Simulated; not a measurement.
## Run report: Si32H38, geometry relaxation (part 1 of 2)

The run: geometry relaxation of Si32H38 (Si32H38 off sphere). Method and program: RKS PBE-D4/def2-SVP.

The geometry: GFN2-xTB start.

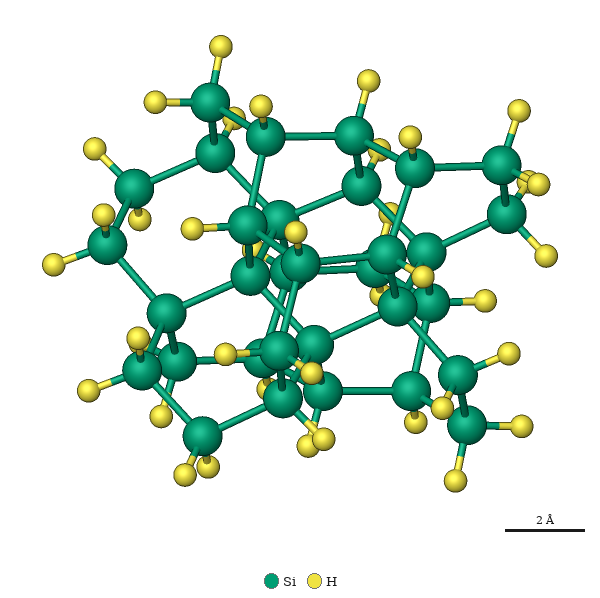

Figure 1. The starting structure (ball-and-stick view, seen on its broad side). Bond lengths as drawn: H–Si 1.47 to 1.48 Å and Si–Si 2.31 to 2.42 Å.

Key numbers:

```json
{"quantity": "outcome", "value": "converged"}
{"quantity": "total energy", "value": "−252511.3179 eV"}
{"quantity": "mean-field energy", "value": "−252505.2714 eV"}
{"quantity": "dispersion energy", "value": "−6.0465 eV"}
{"quantity": "HOMO", "value": "−5.79 eV"}
{"quantity": "LUMO", "value": "−2.40 eV"}
{"quantity": "largest force (length of the vector) at the end", "value": "0.010 eV/Å"}
{"quantity": "dipole moment", "value": "0.08 D"}
{"quantity": "hardware", "value": "11 CPU threads and a GPU, shared host"}
{"quantity": "wall time", "value": "14 s (CPU time 60 s)"}
{"quantity": "peak memory", "value": "1.4 GiB"}
```

The input:
```yaml
crystal:
  periodic: [false, false, false]
  atoms:
    - {symbol: Si, position_ang: [-1.368480, -4.948240, -0.448410]}
    - {symbol: Si, position_ang: [-3.266950, -3.832420, 0.245450]}
    - {symbol: Si, position_ang: [-3.285390, -1.571180, -2.819890]}
    - {symbol: Si, position_ang: [-3.353490, -1.610000, -0.474460]}
    - {symbol: Si, position_ang: [-5.238680, -0.427960, 0.245570]}
    - {symbol: Si, position_ang: [-5.252870, 1.773990, -0.452980]}
    - {symbol: Si, position_ang: [0.498270, -3.806850, 0.321990]}
    - {symbol: Si, position_ang: [0.596260, -3.819990, 2.652580]}
    - {symbol: Si, position_ang: [0.582730, -1.483840, -2.874960]}
    - {symbol: Si, position_ang: [-1.400510, -0.475950, -3.613110]}
    - {symbol: Si, position_ang: [0.584490, -1.588960, -0.501140]}
    - {symbol: Si, position_ang: [-1.392600, -0.465640, 0.309160]}
    - {symbol: Si, position_ang: [0.574270, -1.630520, 3.445660]}
    - {symbol: Si, position_ang: [-1.282650, -0.412530, 2.682250]}
    - {symbol: Si, position_ang: [-1.298560, 1.755320, -2.888450]}
    - {symbol: Si, position_ang: [-1.386560, 1.810160, -0.517550]}
    - {symbol: Si, position_ang: [-3.345750, 2.847320, 0.331220]}
    - {symbol: Si, position_ang: [-1.408020, 1.801580, 3.459230]}
    - {symbol: Si, position_ang: [-3.300570, 2.909120, 2.667000]}
    - {symbol: Si, position_ang: [4.474290, -1.590530, -2.841180]}
    - {symbol: Si, position_ang: [2.574160, -0.491670, -3.633150]}
    - {symbol: Si, position_ang: [4.419020, -1.555880, -0.521500]}
    - {symbol: Si, position_ang: [2.542090, -0.454840, 0.341190]}
    - {symbol: Si, position_ang: [2.447180, -0.409220, 2.720790]}
    - {symbol: Si, position_ang: [2.462210, 1.752080, -2.916630]}
    - {symbol: Si, position_ang: [0.574980, 2.877380, -3.705020]}
    - {symbol: Si, position_ang: [2.550490, 1.803120, -0.538350]}
    - {symbol: Si, position_ang: [0.587620, 2.783920, 0.369250]}
    - {symbol: Si, position_ang: [2.580370, 1.817320, 3.471050]}
    - {symbol: Si, position_ang: [0.582730, 2.809410, 2.727940]}
    - {symbol: Si, position_ang: [4.443020, 2.882070, 0.349400]}
    - {symbol: Si, position_ang: [4.493510, 2.904090, 2.674270]}
    - {symbol: H, position_ang: [-1.371220, -6.378090, -0.104630]}
    - {symbol: H, position_ang: [-1.347770, -4.939970, -1.921040]}
    - {symbol: H, position_ang: [-4.502870, -4.558300, -0.081990]}
    - {symbol: H, position_ang: [-3.260820, -3.788740, 1.719890]}
    - {symbol: H, position_ang: [-3.336170, -2.943580, -3.346420]}
    - {symbol: H, position_ang: [-4.509290, -0.952730, -3.350750]}
    - {symbol: H, position_ang: [-6.483920, -1.135940, -0.087340]}
    - {symbol: H, position_ang: [-5.204610, -0.446420, 1.719110]}
    - {symbol: H, position_ang: [-5.232420, 1.778670, -1.925550]}
    - {symbol: H, position_ang: [-6.497970, 2.482840, -0.123600]}
    - {symbol: H, position_ang: [1.738670, -4.441090, -0.181680]}
    - {symbol: H, position_ang: [-0.560700, -4.565230, 3.180310]}
    - {symbol: H, position_ang: [1.747930, -4.568910, 3.172890]}
    - {symbol: H, position_ang: [0.584670, -2.890960, -3.332630]}
    - {symbol: H, position_ang: [-1.379950, -0.471900, -5.091740]}
    - {symbol: H, position_ang: [0.567510, -1.618240, 4.925200]}
    - {symbol: H, position_ang: [-2.504070, -1.117640, 3.131430]}
    - {symbol: H, position_ang: [-2.516720, 2.445170, -3.364370]}
    - {symbol: H, position_ang: [-3.312430, 4.245590, -0.153100]}
    - {symbol: H, position_ang: [-1.403540, 1.788550, 4.937780]}
    - {symbol: H, position_ang: [-4.529000, 2.278170, 3.180740]}
    - {symbol: H, position_ang: [-3.386730, 4.277710, 3.194940]}
    - {symbol: H, position_ang: [4.540590, -2.964340, -3.364640]}
    - {symbol: H, position_ang: [5.702380, -0.977160, -3.370490]}
    - {symbol: H, position_ang: [2.574170, -0.496800, -5.112940]}
    - {symbol: H, position_ang: [4.468660, -2.922720, 0.017360]}
    - {symbol: H, position_ang: [5.639230, -0.934760, 0.015260]}
    - {symbol: H, position_ang: [3.663250, -1.105680, 3.193850]}
    - {symbol: H, position_ang: [3.677730, 2.438360, -3.405010]}
    - {symbol: H, position_ang: [0.577250, 2.987240, -5.173150]}
    - {symbol: H, position_ang: [0.586410, 4.283530, -3.272560]}
    - {symbol: H, position_ang: [0.598960, 4.194940, -0.075470]}
    - {symbol: H, position_ang: [2.581540, 1.819110, 4.949640]}
    - {symbol: H, position_ang: [0.582680, 4.215130, 3.182890]}
    - {symbol: H, position_ang: [5.652970, 2.227140, -0.173240]}
    - {symbol: H, position_ang: [4.558470, 4.253290, -0.168620]}
    - {symbol: H, position_ang: [5.720780, 2.277700, 3.191510]}
    - {symbol: H, position_ang: [4.589710, 4.275420, 3.200950]}
basis:
  gaussian: {orbitals: def2-SVP, fitting: {mean_field: def2-universal-jkfit}}
hamiltonian: {xc: pbe, dispersion: d4}
scf: {lower_state_search: "off"}
output: {orbitals: {seedname: orbitals}}
relax: {f_tol: 0.03, max_steps: 70}
```

Command:
```bash
dft run in.yaml --threads 11 --pin off --events-out ev --progress --plain --max-ram 110592MiB --backend cuda --devices 0, --max-vram 75GiB
```

What the program printed:
```
Functional definition: PBE
  name "PBE"
  cite "Perdew, Burke & Ernzerhof, Phys. Rev. Lett. 77, 3865 (1996) doi:10.1103/PhysRevLett.77.3865"
  parent pbe
  parameter kappa = 0.804
  parameter beta = 0.06672455060314922
  exchange = pbe_x(kappa = kappa, mu = beta*pi^2/3)
  correlation = pbe_c(beta = beta)
these checks for a lower state are left out or cut short: stability, starts, cluster_reference, orbital_swaps, neighbouring_geometries, increment
4780 factors; integrals over basis functions are off by at most 3.0e-1 eV
mean field evaluation 1: about -252496.2678 eV, gradient 4.2e1 eV
mean field evaluation 2: about -252496.7074 eV, gradient 4.7e1 eV
mean field evaluation 4: about -252504.1858 eV, gradient 5.0e0 eV
mean field evaluation 8: about -252504.2621 eV, gradient 9.2e-1 eV
mean field evaluation 16: about -252504.2655 eV, gradient 5.3e-4 eV
mean field -252504.26546264 eV, -9279.3606022135 hartree, gradient 4.8e-6 eV, S^2 0.000000; 0 other end points of the search recorded, 0 dependent functions left out
the calculation of the forces begins
reference -252504.26556919 eV, -9279.3606061294 hartree; 243, 243 occupied and 523, 523 virtual orbitals, 4780 factors
relax step   1: F+E_penalty+E_count = -252510.19997397 eV  Δ(F+E_penalty+E_count) = +0.000e0 eV  max|allowed force component| = 7.324e-1 eV/Å  Δτ_max = 0.0000 Å  (20 SCF iters, accepted)
these checks for a lower state are left out or cut short: stability, starts, cluster_reference, orbital_swaps, neighbouring_geometries, increment
4780 factors; integrals over basis functions are off by at most 3.2e-1 eV
mean field -252505.12408049 eV, -9279.3921558377 hartree, gradient 1.2e-6 eV, S^2 0.000000; 0 other end points of the search recorded, 0 dependent functions left out
the calculation of the forces begins
reference -252505.12418534 eV, -9279.3921596909 hartree; 243, 243 occupied and 523, 523 virtual orbitals, 4780 factors
relax step   2: F+E_penalty+E_count = -252511.14304882 eV  Δ(F+E_penalty+E_count) = -9.431e-1 eV  max|allowed force component| = 5.498e-1 eV/Å  Δτ_max = 0.1935 Å  (26 SCF iters, accepted)
these checks for a lower state are left out or cut short: stability, starts, cluster_reference, orbital_swaps, neighbouring_geometries, increment
4780 factors; integrals over basis functions are off by at most 3.2e-1 eV
mean field evaluation 32: about -252505.3009 eV, gradient 1.8e-1 eV
mean field -252505.27129878 eV, -9279.3975660100 hartree, gradient 2.4e-6 eV, S^2 0.000000; 0 other end points of the search recorded, 0 dependent functions left out
the calculation of the forces begins
reference -252505.27140402 eV, -9279.3975698775 hartree; 243, 243 occupied and 523, 523 virtual orbitals, 4780 factors
relax step   3: F+E_penalty+E_count = -252511.31133384 eV  Δ(F+E_penalty+E_count) = -1.683e-1 eV  max|allowed force component| = 7.824e-2 eV/Å  Δτ_max = 0.0922 Å  (20 SCF iters, accepted)
these checks for a lower state are left out or cut short: stability, starts, cluster_reference, orbital_swaps, neighbouring_geometries, increment
4780 factors; integrals over basis functions are off by at most 3.2e-1 eV
mean field -252505.27132008 eV, -9279.3975667928 hartree, gradient 1.4e-6 eV, S^2 0.000000; 0 other end points of the search recorded, 0 dependent functions left out
the calculation of the forces begins
reference -252505.27142521 eV, -9279.3975706561 hartree; 243, 243 occupied and 523, 523 virtual orbitals, 4780 factors
relax step   4: F+E_penalty+E_count = -252511.31780284 eV  Δ(F+E_penalty+E_count) = -6.469e-3 eV  max|allowed force component| = 8.413e-3 eV/Å  Δτ_max = 0.0352 Å  (21 SCF iters, accepted)
```

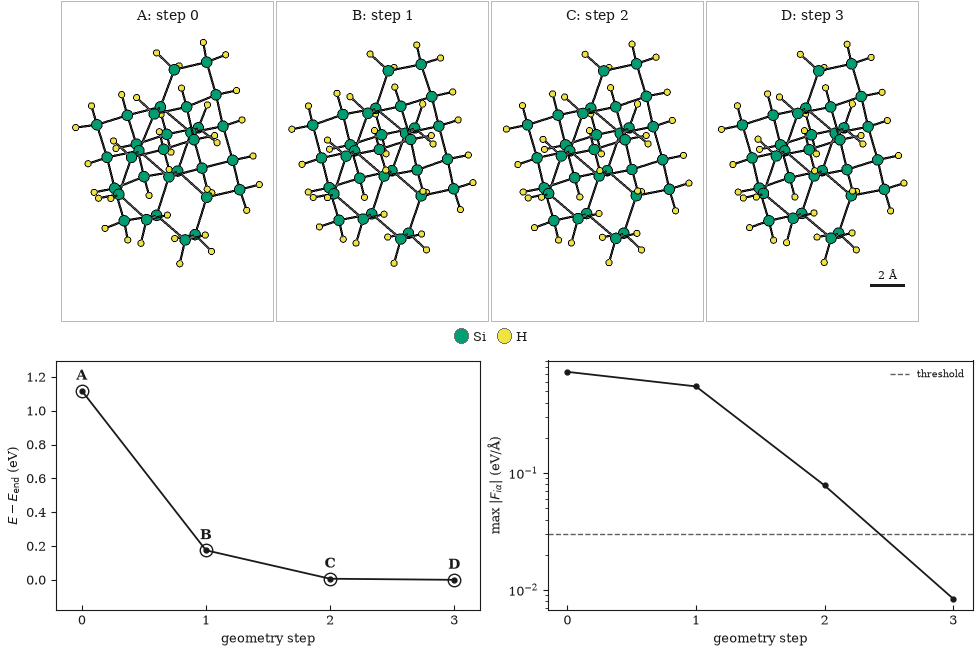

Figure 2. Frames of the relaxation (ball-and-stick view, seen at an oblique angle) above the curves, on which the letters mark them (the first geometry is step 0 here and step 1 in the log).

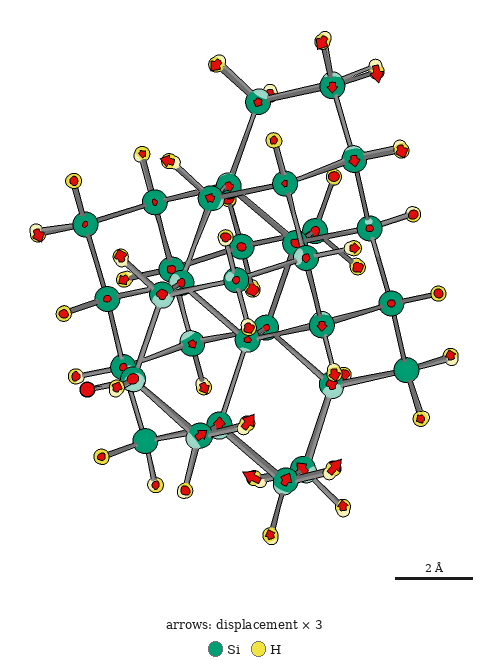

Figure 3. Start (faint) and end (solid) with the displacements as red arrows, magnified 3 times (ball-and-stick view, seen at an oblique angle). The two geometries are laid on each other by the best rigid fit. The largest move after the best rigid fit is that of H34, 0.18 Å. By element the largest moves are H 0.18 Å, Si 0.13 Å. Among the contacts that change: Si12–Si16 2.421 → 2.349 Å, Si11–Si12 2.414 → 2.346 Å, Si4–Si12 2.402 → 2.349 Å, Si20–Si22 2.321 → 2.368 Å. Among the angles that change: Si18–Si30–Si29 116.2° → 110.1°, H69–Si32–H70 102.5° → 108.1°, Si13–Si24–Si29 116.0° → 110.6°. After 3 geometry steps the energy has fallen by 1.118 eV. The largest force component goes from 0.73 to 0.0084 eV/Å. (Atoms are counted from 1 in the order of the input.)

```
Total energy: -252511.31790796 eV, -9279.6197747990 hartree
Atom 0 at    -1.314657    -4.859597    -0.524300 Å, force     0.003574     0.000239    -0.004773 eV/Å
Atom 1 at    -3.211305    -3.760030     0.330007 Å, force     0.001189     0.003343     0.004785 eV/Å
Atom 2 at    -3.275964    -1.572396    -2.840172 Å, force    -0.003668    -0.003342     0.001363 eV/Å
Atom 3 at    -3.252296    -1.552425    -0.475755 Å, force     0.003483     0.005729     0.004357 eV/Å
Atom 4 at    -5.151111    -0.424885     0.327738 Å, force     0.001342    -0.002548     0.003599 eV/Å
Atom 5 at    -5.154605     1.769768    -0.520122 Å, force     0.001356     0.002718    -0.004618 eV/Å
Atom 6 at     0.598344    -3.755888     0.284059 Å, force     0.001472     0.001113    -0.004249 eV/Å
Atom 7 at     0.585770    -3.792071     2.650717 Å, force    -0.004859    -0.003499     0.000481 eV/Å
Atom 8 at     0.562326    -1.558241    -2.860758 Å, force    -0.002832     0.000984     0.001821 eV/Å
Atom 9 at    -1.365033    -0.470596    -3.658796 Å, force    -0.002771    -0.001838     0.000215 eV/Å
Atom 10 at     0.567800    -1.540492    -0.498005 Å, force     0.004500    -0.003840     0.003680 eV/Å
Atom 11 at    -1.339375    -0.443588     0.317057 Å, force     0.001976    -0.002835    -0.004342 eV/Å
Atom 12 at     0.551583    -1.588983     3.477642 Å, force    -0.006193    -0.001656    -0.002001 eV/Å
Atom 13 at    -1.355374    -0.465619     2.679989 Å, force    -0.002459    -0.001226    -0.000193 eV/Å
Atom 14 at    -1.349722     1.745313    -2.866542 Å, force    -0.005290    -0.002533     0.005044 eV/Å
Atom 15 at    -1.335365     1.757673    -0.502417 Å, force     0.004096     0.003260     0.008388 eV/Å
Atom 16 at    -3.244541     2.873226     0.296105 Å, force     0.001260    -0.000360    -0.004726 eV/Å
Atom 17 at    -1.366798     1.746005     3.480920 Å, force    -0.003641    -0.004245    -0.004010 eV/Å
Atom 18 at    -3.272094     2.861207     2.664277 Å, force    -0.005341    -0.002418    -0.000516 eV/Å
Atom 19 at     4.402605    -1.572294    -2.819170 Å, force    -0.002942    -0.001455    -0.001857 eV/Å
Atom 20 at     2.493694    -0.475249    -3.654255 Å, force    -0.001667     0.000164     0.000039 eV/Å
Atom 21 at     4.377258    -1.545759    -0.451237 Å, force    -0.002714     0.002188     0.000639 eV/Å
Atom 22 at     2.462171    -0.433495     0.330130 Å, force    -0.000960     0.004587    -0.002592 eV/Å
Atom 23 at     2.458940    -0.454533     2.694458 Å, force    -0.002067    -0.003063    -0.003400 eV/Å
Atom 24 at     2.475537     1.743679    -2.871573 Å, force    -0.000288    -0.002005     0.003233 eV/Å
Atom 25 at     0.562331     2.858699    -3.671232 Å, force    -0.001155     0.002396    -0.001572 eV/Å
Atom 26 at     2.477548     1.759325    -0.506781 Å, force     0.006065     0.004108     0.003262 eV/Å
Atom 27 at     0.572263     2.855700     0.319528 Å, force     0.005005     0.001041    -0.003320 eV/Å
Atom 28 at     2.492869     1.757668     3.490376 Å, force    -0.003839    -0.003412    -0.000494 eV/Å
Atom 29 at     0.562748     2.838455     2.687487 Å, force    -0.003178    -0.000070    -0.003888 eV/Å
Atom 30 at     4.405713     2.833488     0.296083 Å, force     0.000802    -0.000743     0.001000 eV/Å
Atom 31 at     4.415409     2.840409     2.665755 Å, force    -0.000494    -0.001687     0.000865 eV/Å
Atom 32 at    -1.299756    -6.310272    -0.107202 Å, force     0.000419     0.002086    -0.003907 eV/Å
Atom 33 at    -1.349125    -4.800998    -2.031526 Å, force    -0.003133     0.005466     0.000598 eV/Å
Atom 34 at    -4.476868    -4.473196    -0.079362 Å, force     0.002399     0.001488     0.002974 eV/Å
Atom 35 at    -3.148624    -3.741128     1.837419 Å, force     0.008413     0.001047     0.001159 eV/Å
Atom 36 at    -3.299488    -2.998817    -3.333526 Å, force    -0.001957     0.001003     0.000665 eV/Å
Atom 37 at    -4.524141    -0.887390    -3.341714 Å, force     0.000516     0.000199     0.001599 eV/Å
Atom 38 at    -6.398754    -1.165728    -0.087344 Å, force     0.002278     0.000649     0.002573 eV/Å
Atom 39 at    -5.106366    -0.386337     1.835334 Å, force     0.004329     0.008274     0.001866 eV/Å
Atom 40 at    -5.112027     1.714074    -2.027341 Å, force     0.001110    -0.005761     0.000705 eV/Å
Atom 41 at    -6.406398     2.506003    -0.108479 Å, force     0.002511     0.000261    -0.003001 eV/Å
Atom 42 at     1.850027    -4.429199    -0.229047 Å, force     0.003907     0.002655     0.001666 eV/Å
Atom 43 at    -0.625990    -4.546254     3.142382 Å, force     0.001838    -0.000382    -0.001432 eV/Å
Atom 44 at     1.816048    -4.507742     3.151765 Å, force    -0.001349     0.000339     0.000164 eV/Å
Atom 45 at     0.561611    -2.995022    -3.330704 Å, force     0.000228    -0.003646     0.000855 eV/Å
Atom 46 at    -1.351802    -0.465877    -5.170241 Å, force     0.000843    -0.000122     0.001099 eV/Å
Atom 47 at     0.540662    -1.577923     4.988787 Å, force     0.003618    -0.001241     0.000199 eV/Å
Atom 48 at    -2.598436    -1.181410     3.155788 Å, force    -0.006411    -0.003043    -0.005733 eV/Å
Atom 49 at    -2.597534     2.450738    -3.346377 Å, force    -0.001608     0.001361     0.000088 eV/Å
Atom 50 at    -3.208948     4.300628    -0.198690 Å, force     0.003505    -0.000942     0.000726 eV/Å
Atom 51 at    -1.353893     1.732912     4.991897 Å, force     0.002714     0.004184     0.000061 eV/Å
Atom 52 at    -4.521341     2.172076     3.157280 Å, force     0.000095    -0.000394    -0.002159 eV/Å
Atom 53 at    -3.292838     4.282043     3.172049 Å, force    -0.000765    -0.001900     0.001017 eV/Å
Atom 54 at     4.422779    -2.998071    -3.312448 Å, force     0.002016    -0.000649     0.000293 eV/Å
Atom 55 at     5.646043    -0.882859    -3.324459 Å, force    -0.000740    -0.000204    -0.000452 eV/Å
Atom 56 at     2.489782    -0.480599    -5.165430 Å, force     0.000673     0.001725    -0.000638 eV/Å
Atom 57 at     4.382827    -2.957465     0.080843 Å, force    -0.003535    -0.000177     0.001141 eV/Å
Atom 58 at     5.608606    -0.848344     0.072049 Å, force    -0.000030     0.003036     0.000218 eV/Å
Atom 59 at     3.700507    -1.180546     3.161252 Å, force     0.000545    -0.001455     0.000983 eV/Å
Atom 60 at     3.722789     2.448459    -3.354587 Å, force     0.000530     0.000569    -0.001046 eV/Å
Atom 61 at     0.558331     2.858843    -5.180361 Å, force     0.002317    -0.003078     0.000847 eV/Å
Atom 62 at     0.564390     4.290594    -3.194743 Å, force    -0.002023    -0.001441    -0.002372 eV/Å
Atom 63 at     0.565924     4.289269    -0.159144 Å, force    -0.002467     0.002291    -0.002053 eV/Å
Atom 64 at     2.479628     1.755865     5.001118 Å, force     0.000194     0.002731     0.000972 eV/Å
Atom 65 at     0.553366     4.272160     3.165902 Å, force    -0.000231    -0.000649     0.003284 eV/Å
Atom 66 at     5.629483     2.118896    -0.222019 Å, force     0.000261    -0.001598     0.000157 eV/Å
Atom 67 at     4.441632     4.251031    -0.219382 Å, force     0.000108     0.000130    -0.001190 eV/Å
```

Hardware used: one NVIDIA H100 GPU, with 11 threads of AMD EPYC 7R13. The machine was shared with other jobs. The program was a development build.
